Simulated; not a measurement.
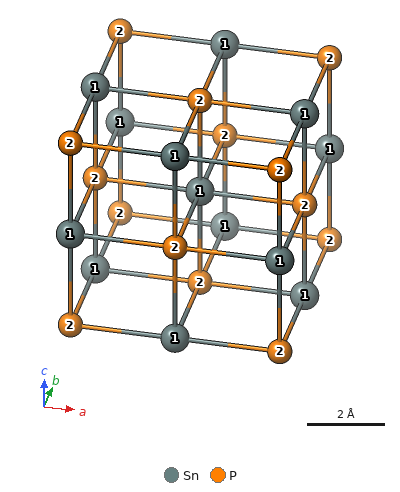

Figure 1. The input geometry (ball-and-stick view of the cell 4 times as large as that of the calculation, set on its symmetry axes, seen at an oblique angle; atoms are numbered from 1 in the order of the input). Near neighbours in the crystal (not all of them lie inside the picture): Sn has 6 P at 2.81 Å; P has 6 Sn at 2.81 Å.

# Single-point calculation of SnP

- system: SnP (2 atoms in the cell)
- method: DFT, LDA, dispersion d4, all-electron LAPW, no spin polarisation

The structure derives from a Materials Project entry. Figures and captions count atoms from 1; the log counts them from 0 in places.

## Input
```yaml
crystal:
  lattice:
    - [0.0, 2.8068563187, 2.8068563187]
    - [2.8068563187, 0.0, 2.8068563187]
    - [2.8068563187, 2.8068563187, 0.0]
  atoms:
    - { symbol: Sn, position: [0.5, 0.5, 0.5] }
    - { symbol: P, position: [0.0, 0.0, 0.0] }
kpoints:
  mp_grid: { grid: [10, 10, 10] }
scf:
  occupations: { method: fermi_dirac, width: 0.05 }
hamiltonian:
  xc: lda
  pseudopotentials: { kind: all_electron, lapw: { basis_error: 0.0005 } }
  dispersion: d4
output:
  forces: true
  stress: true
  eigenvalues: true
basis:
  xc_grid: 3
```

Run on 1 thread of AMD EPYC (Zen 3), 64 GiB of memory available, shared host.

Command:
```bash
dft run input.yaml --threads 1 --pin off --max-ram 2048MiB --backend cpu --events-out ev --progress --plain --runs-dir out
```

## Log
```
Warning: the engine holds no damping parameters fitted to this dispersion correction and functional, so the run takes those fitted to pbe (hamiltonian.dispersion, under Limitations)
LAPW: plane waves up to 7.321 Å⁻¹, error target 5.0e-4 eV per atom; small_component_spin mean_spin; P in spheres of 1.225 Å, 13 of its electrons in bands, Dirac shells []; Sn in spheres of 1.582 Å, 22 of its electrons in bands, Dirac shells [] (how accurate: hamiltonian.pseudopotentials.lapw.basis_error, Limitations)
Engine: dft, x86_64-unknown-linux-gnu
Pseudopotentials: kind: all_electron
Pseudopotential: Sn, LAPW, valence charge 22, lapw/all_electron/scalar/gaussian/Sn, Koelling and Harmon's equation, gaussian nucleus
Pseudopotential: P, LAPW, valence charge 13, lapw/all_electron/scalar/gaussian/P, Koelling and Harmon's equation, gaussian nucleus
Functional definition: SPW92
  exchange = slater_x
  correlation = pw_c
Crystal: 2 atoms, lattice volume = 44.227 Å³
Basis set: ecut = 204.21629490610025 eV, 283 PW (Γ), exchange–correlation at level 3
Bands: 22, of which v1, the nominal top of the filled ones, is band 18 counted from 1 (17 counted from 0)
Symmetry: 48 space group operations
Space group: Fm-3m (ITA 225), of the structure as read, at distance tolerance 3.5e-5 Å
k-points: 47 of 1000
Non-local potential: Sn, projectors of the file, none
Non-local potential: P, projectors of the file, none
Initial density: superposition of atomic densities (chi_scale 0.1, normalization cell, long waves kept (reshape's long-wave potential 0.00 eV rms))
Initial wavefunctions: plane waves of lowest kinetic energy (no species holds an atomic orbital)
Functional: x = slater, c = lda
iter 1 solved again at ethr=1.50e-3 eV; its pass at ethr=1.00e-1 eV (dr2=5.25e-1 eV) is discarded
SCF iter   1: F=—  HF=-177225.381905 eV  |F-HF|=—  |Δ(HF+E_count)|=         —  Δρ=2.52e-2  dr2=5.26e-1  ethr=1.50e-3  ⟨swp⟩=2.0  Hψ=6826  notcnv=0
preconditioner: auto → Kerker (q_TF=auto, 2.624 Å⁻¹)  [metal: Δε(μ)=0.138 eV  Ē_g=17.731 eV  σ=0.050 eV  W_gap=0.45  n_scr=14 (ndim 8)  ℏωp=24.3 eV  f_vac=0.000  D(μ)=0.48/eV (n_scr^D=0)]
SCF iter   2: F=—  HF=-177225.213075 eV  |F-HF|=—  |Δ(HF+E_count)|=   1.69e-1  Δρ=1.33e-2  dr2=1.36e-1  ethr=1.50e-3  ⟨swp⟩=2.0  Hψ=3262  notcnv=0
preconditioner: auto → none  [insulator: Δε(μ)=0.137 eV  Ē_g=18.103 eV  σ=0.050 eV  W_gap=0.54  n_scr=14 (ndim 8)  ℏωp=24.3 eV  f_vac=0.000  D(μ)=0.70/eV (n_scr^D=0)  ε∞_Penn≈2.8]
iter 3 solved again at ethr=8.48e-6 eV; its pass at ethr=3.88e-4 eV (dr2=2.97e-3 eV) is discarded
SCF iter   3: F=—  HF=-177225.181360 eV  |F-HF|=—  |Δ(HF+E_count)|=   3.17e-2  Δρ=3.24e-3  dr2=2.96e-3  ethr=8.48e-6  ⟨swp⟩=2.0  Hψ=5355  notcnv=0
SCF iter   4: F=—  HF=-177225.181568 eV  |F-HF|=—  |Δ(HF+E_count)|=   2.08e-4  Δρ=9.70e-4  dr2=3.87e-4  ethr=8.46e-6  ⟨swp⟩=2.0  Hψ=3053  notcnv=0
SCF iter   5: F=—  HF=-177225.180479 eV  |F-HF|=—  |Δ(HF+E_count)|=   1.09e-3  Δρ=2.73e-4  dr2=4.33e-5  ethr=1.10e-6  ⟨swp⟩=2.0  Hψ=3053  notcnv=0
SCF iter   6: F=—  HF=-177225.180469 eV  |F-HF|=—  |Δ(HF+E_count)|=   1.02e-5  Δρ=2.78e-5  dr2=4.34e-7  ethr=1.24e-7  ⟨swp⟩=2.0  Hψ=3053  notcnv=0
SCF iter   7: F=-177225.180469 eV  HF=-177225.180469 eV  |F-HF|=5.24e-10  |Δ(HF+E_count)|=   6.21e-8  Δρ=2.18e-6  dr2=1.61e-9  ethr=1.24e-9  ⟨swp⟩=2.1  Hψ=3059  notcnv=0
SCF 1 converged in 7 iterations: F = -177225.180469 eV  dr2 = 1.61e-9
SCF converged after 7 iterations
Free energy (F): -177225.180469 eV
Harris-Foulkes:  -177225.180469 eV  (|F-HF|=5.24e-10)
Internal energy: -177225.174116 eV  (E = F + TS)
E sigma→0 (E₀):  -177225.177292 eV
Entropy (-TS):   -0.006353 eV (-3.176 meV/atom)
Fermi energy:    11.899788 eV
--- Per-component energies (eV) ---
  E_band       = -1663.771584
  E_kinetic    = 185884.332687
  E_xc         = -4951.698913
  E_electrostatic = -358156.958488  (all electrons and nuclei)
  E_disp       = -0.849402  (pairwise vdW)
  E_smearing   = -0.006353  (= −TS)
  E_closure    = 0.000000  (closes the sum)
  E_atoms      = -177213.767732  (free atoms, spherical and without spin; not in F)
  Σ components = -177225.180469   (vs F -177225.180469, Δ=0.00e0)
  Basis errors (estimates in eV, not in F): energy 1.7e-4 per atom: plane waves 1.6e-4 (8.8e-5 summed), levels above the bands 3.0e-52, relativity 1.1e-9, radial functions 1.2e-5, core shells 7.7e-10; eigenvalues (radial functions only) 8.7e-7; not estimated: angular momenta, meshes, grids; target (lapw.basis_error) 5.0e-4; muffin-tin radii P 1.225 Å, Sn 1.582 Å
--- Forces (eV/Å), atoms counted from 1 ---
  atom   1  Sn     0.00000000    -0.00000000    -0.00000000
  atom   2  P     -0.00000000     0.00000000    -0.00000000
  max |Σ_I F_I| component: 3.94e-31 eV/Å
--- Stress (GPa, compression-positive) ---
       -8.205569       0.000000      -0.000000
        0.000000      -8.205569       0.000000
       -0.000000       0.000000      -8.205569
  P = ⅓ Tr σ = -8.2056 GPa (-82.056 kbar)
--- Band table (eV; the first three rows and the last of 47) ---
  k-point 0: bands = ["-155.6056", "-117.2375", "-106.9611", "-106.9611", "-106.9611", "-73.1575", "-73.1575", "-73.1575", "-9.6133", "-9.6133", "-9.6034", "-9.6034", "-9.6034", "-1.0979", "9.6731", "10.6004", "10.6004", "10.6004", "17.5440", "17.5440", "17.5440", "17.6294"]
  k-point 1: bands = ["-155.6056", "-117.2375", "-106.9611", "-106.9611", "-106.9611", "-73.1575", "-73.1575", "-73.1575", "-9.6142", "-9.6142", "-9.6030", "-9.6012", "-9.6012", "-0.9702", "8.5273", "10.6126", "10.6126", "11.5101", "16.5939", "16.6397", "16.6397", "17.9621"]
  k-point 2: bands = ["-155.6056", "-117.2375", "-106.9611", "-106.9611", "-106.9611", "-73.1576", "-73.1575", "-73.1575", "-9.6176", "-9.6176", "-9.6019", "-9.5942", "-9.5942", "-0.5917", "6.9384", "10.6644", "10.6644", "12.3599", "15.3667", "15.3667", "15.6308", "18.2281"]
  k-point 46: bands = ["-155.6056", "-117.2375", "-106.9611", "-106.9611", "-106.9611", "-73.1576", "-73.1576", "-73.1576", "-9.6501", "-9.6076", "-9.6006", "-9.5829", "-9.5626", "2.1300", "4.8337", "6.5957", "7.3262", "11.8338", "14.9108", "16.5900", "18.3375", "20.1647"]
```

## Results in brief

```tsv
quantity	value
outcome	converged
space group (tolerance 0.01 Å)	Fm-3m (225)
electrons in bands (core shells apart)	35
free energy	−177225.1805 eV
Fermi energy	11.900 eV
pressure	−8.21 GPa
largest force (length of the vector)	under 0.001 eV/Å
wall time	8 s
peak memory	0.36 GiB
```

## Notes

Settings chosen away from the usual ones: hamiltonian.dispersion = "d4", basis.xc_grid = 3, hamiltonian.xc = "lda". Notes on the run: the dispersion correction has no parameters fitted for this combination and takes those fitted for PBE. The cell is under a tension of 8.2 GPa at this level, so it is not at its equilibrium volume.
